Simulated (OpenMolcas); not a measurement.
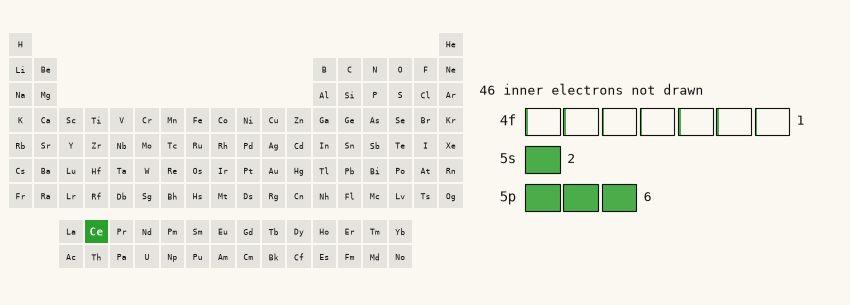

Left, the place of cerium in the periodic table; right, the outer shells of the leading configuration of the lowest level: a box for each of the 2l + 1 orbitals, shaded by the share of the shell that is filled, with the electron count at the right.

# Ce³⁺: multiconfigurational calculation

- system: Ce³⁺, among 6 point charges of −2 e at 2.31 Å, octahedron (Oh), whose field is part of the energies.
- method: state-averaged SS-CASPT2, IPEA shift 0.25, imaginary shift 0.1 hartree, closed shells 5s 5p correlated, active space 1 electron in the shell 4f, basis ANO-RCC-VDZP, DKH2 scalar Hamiltonian, spin-orbit coupling by RASSI with atomic mean-field integrals (OpenMolcas)

Input file:
```
&GATEWAY
Coord
1

Ce 0.0 0.0 0.0
Basis=ANO-RCC-VDZP
Group=XYZ
NoMove
AngMom=0.0 0.0 0.0
AMFI
XField
3 Angstrom 0
2.310000 0.000000 0.000000 -2.000000
0.000000 2.310000 0.000000 -2.000000
0.000000 0.000000 2.310000 -2.000000
&SEWARD
&RASSCF
FileOrb=start.orb
Symmetry=2
Spin=2
nActEl=1 0 0
Inactive=15 12
Ras2=0 7
CIRoot=7 7 1
SDav=7
CIMx=300
Iter=120 100
PrWF=0.3
OrbListing=Nothing
MaxOrb=0
>>> COPY $Project.JobIph JOB001
&RASSI
NrOfJobIphs=1 7
1 2 3 4 5 6 7
IphNames
JOB001
EJob
SpinOrbit
DIPRint=1.0
SOCoupling=1000.0
Subsets=2
Property=9
'ANGMOM' 1 'ANGMOM' 2 'ANGMOM' 3 'MLTPL  1' 1 'MLTPL  1' 2 'MLTPL  1' 3
'AMFI' 1 'AMFI' 2 'AMFI' 3
SOProperty=3
'ANGMOM' 1 'ANGMOM' 2 'ANGMOM' 3
>>> COPY JOB001 $Project.JobIph
&CASPT2
Multistate=7 1 2 3 4 5 6 7
NoMult
Frozen=14 9
IPEA=0.25
Imaginary=0.1
MaxIter=60
WThr=0.0 0.3 0.05
PrWF=0.5
NoMix
```

The file start.orb holds starting orbitals from an earlier step. A driver script formed the levels outside the program, from RASSI's spin-orbit matrix and the CASPT2 energies (for multi-state variants, the effective Hamiltonian), averaged over the components of each term or state. The log and the time are those of the CASPT2 step.

Hardware: 1 thread of Intel Xeon (Sapphire Rapids), 10 GiB of memory available, shared host.

Launched with:
```bash
OMP_NUM_THREADS=1 MOLCAS_MEM=2252 MOLCAS_PROJECT=a pymolcas a.inp > a.log  # once for each step of the input, in one work folder
```

The program's output (extracts):
```
--- CASPT2 ---
Orbital specifications:
      -----------------------

      Symmetry species                           1   2
                                                ag  au
      Frozen orbitals                           14   9
      Inactive orbitals                          1   3
      Active orbitals                            0   7
      Secondary orbitals                        21  13
      Deleted orbitals                           0   0
      Number of basis functions                 36  32
Type of calculation                        SS-CASPT2
      Fock operator                              state-specific
      IPEA shift                                 0.25
      Real shift                                 0.00
      Imaginary shift                            0.10
      The input orbitals will be transformed to quasi-canonical
Reference energy:       -8860.3081865165
      E2 (Non-variational):      -0.1722082258
      Shift correction:          -0.0001775284
      E2 (Variational):          -0.1723857542
      Total energy:           -8860.4805722707
      Residual norm:              0.0000005206
      Reference weight:           0.94908
      Contributions to the CASPT2 correlation energy
      Active & Virtual Only:         -0.0000000008
      One Inactive Excited:          -0.0261252980
      Two Inactive Excited:          -0.1460829269
Reference energy:       -8860.3037940566
      E2 (Non-variational):      -0.1726438433
      Shift correction:          -0.0001814139
      E2 (Variational):          -0.1728252572
      Total energy:           -8860.4766193138
      Residual norm:              0.0000007084
      Reference weight:           0.94859
      Contributions to the CASPT2 correlation energy
      Active & Virtual Only:         -0.0000000002
      One Inactive Excited:          -0.0264336432
      Two Inactive Excited:          -0.1462101999
::    CASPT2 Root  1     Total energy:  -8860.48057227
::    CASPT2 Root  2     Total energy:  -8860.47661931
::    CASPT2 Root  3     Total energy:  -8860.47657763
::    CASPT2 Root  4     Total energy:  -8860.47661986
::    CASPT2 Root  5     Total energy:  -8860.47074773
::    CASPT2 Root  6     Total energy:  -8860.47149156
::    CASPT2 Root  7     Total energy:  -8860.47149155
```

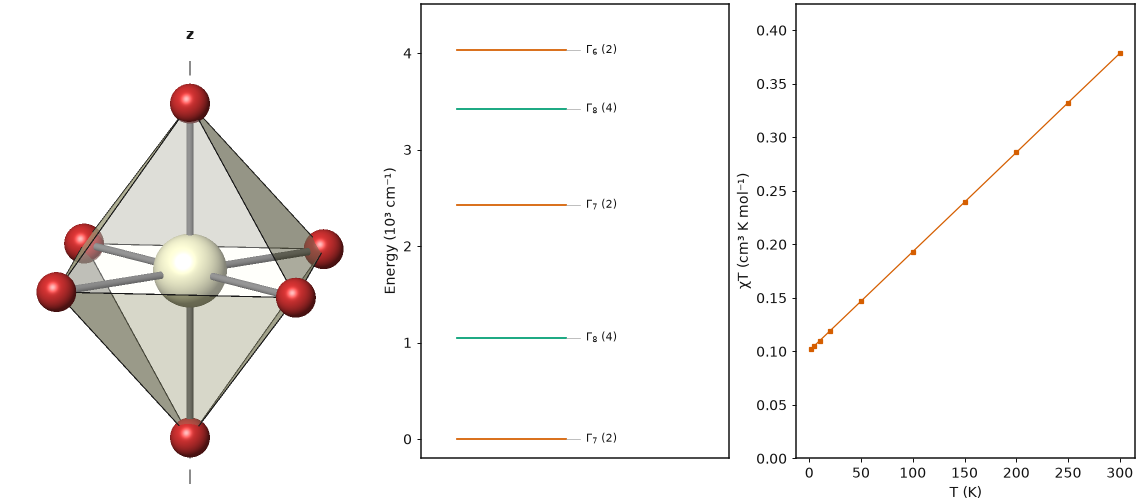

Ce³⁺ (4f) among 6 point charges of −2 e at 2.31 Å, arranged as: octahedron (Oh), with its levels and susceptibility. Labels give the representation in O, Td, D4 or D3 as the site allows (double group for half-integer spin) where it could be assigned and, in brackets, the degeneracy; spin-free states, where drawn, share the zero of the spin-orbit levels. Powder susceptibility by Van Vleck's formula. The ground level is Γ₇, a Kramers doublet, 100 % from states of spin multiplicity 2, effective J = 2.54, with |mJ| = 3/2 the largest share (81 %). Its principal g values are 1.04, 1.04 and 1.04, isotropic. The next level lies at 1,050 cm⁻¹ (Γ₈). The lowest J multiplet spreads over 1,050 cm⁻¹. χT is 0.103 cm³ K mol⁻¹ at 2 K and 0.378 at 300 K, an effective moment of 1.74 μB.

Results in brief:

- outcome: converged
- energy of the lowest spin-free term: −8860.48057 hartree
- energy of the lowest spin-orbit level: −8860.48490 hartree
- CASPT2 correlation energy: −0.1724 hartree
- largest spread among components of a term: 163.3 cm⁻¹
- lowest reference weight: 0.949
- wall time: 1.2 s

Notes:

The components of ²T1, which symmetry makes degenerate, are split by 163 cm⁻¹ in CASPT2. This is an artefact; the levels of such states rest on averages and are uncertain by about as much. Caveats: point charges have no covalency.
